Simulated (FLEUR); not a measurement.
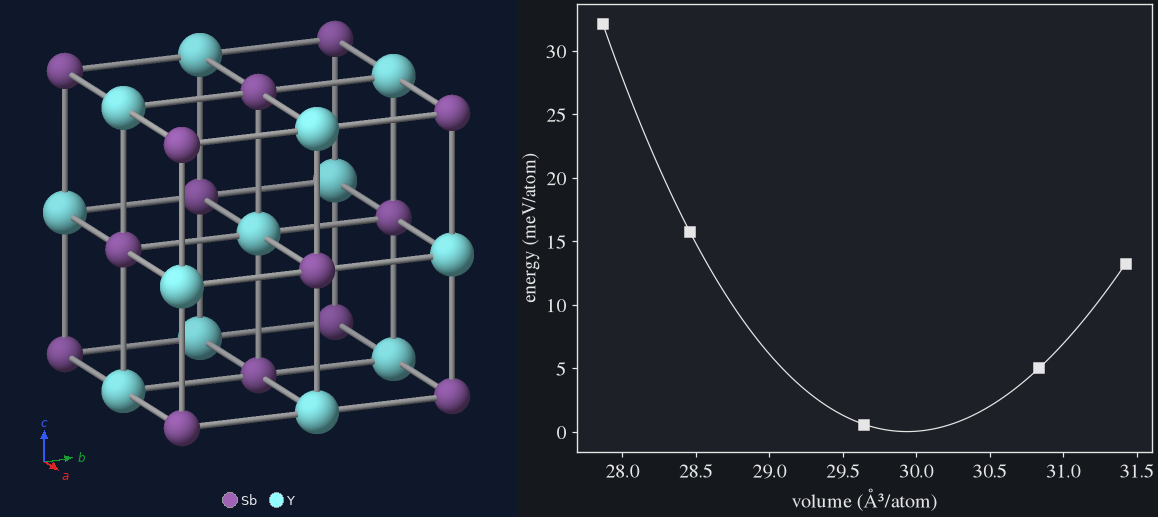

Calculation (FLEUR MaX-R8.1 (later development tree)): all-electron LAPW DFT, no spin polarisation; energies at scaled volumes of the given cell, shape and fractions fixed, counted from the fit's minimum, third-order Birch-Murnaghan fit. Level: r2SCAN.

```
         setting                         value
          k mesh                         8×8×8
     occupations                   Fermi–Dirac
  smearing width                       0.05 eV
      potentials                  all electron
program settings  basis FLAPW, kmax 4.1 1/bohr
```

Structure:
```cif
data_structure
_symmetry_space_group_name_H-M 'P 1'
_symmetry_Int_Tables_number 1
_cell_length_a 4.3770
_cell_length_b 4.3770
_cell_length_c 4.3770
_cell_angle_alpha 60.000
_cell_angle_beta 60.000
_cell_angle_gamma 60.000
_cell_volume 59.29
loop_
_atom_site_label
_atom_site_type_symbol
_atom_site_fract_x
_atom_site_fract_y
_atom_site_fract_z
_atom_site_occupancy
Sb1 Sb 0.00000 0.00000 0.00000 1
Y1 Y 0.50000 0.50000 0.50000 1
```

Figure. Energy against volume for YSb, space group Fm-3m (No. 225). The conventional cell is drawn beside the plot.

A third-order Birch–Murnaghan fit gives V0 = 29.94 Å³/atom, B0 = 62.9 GPa and B′ = 4.6. The energy is 32.10 meV/atom at volume 27.87 Å³/atom and 13.24 meV/atom at 31.43 Å³/atom; the lowest computed point is at volume 29.65 Å³/atom (0.53 meV/atom), and no other minimum shows.
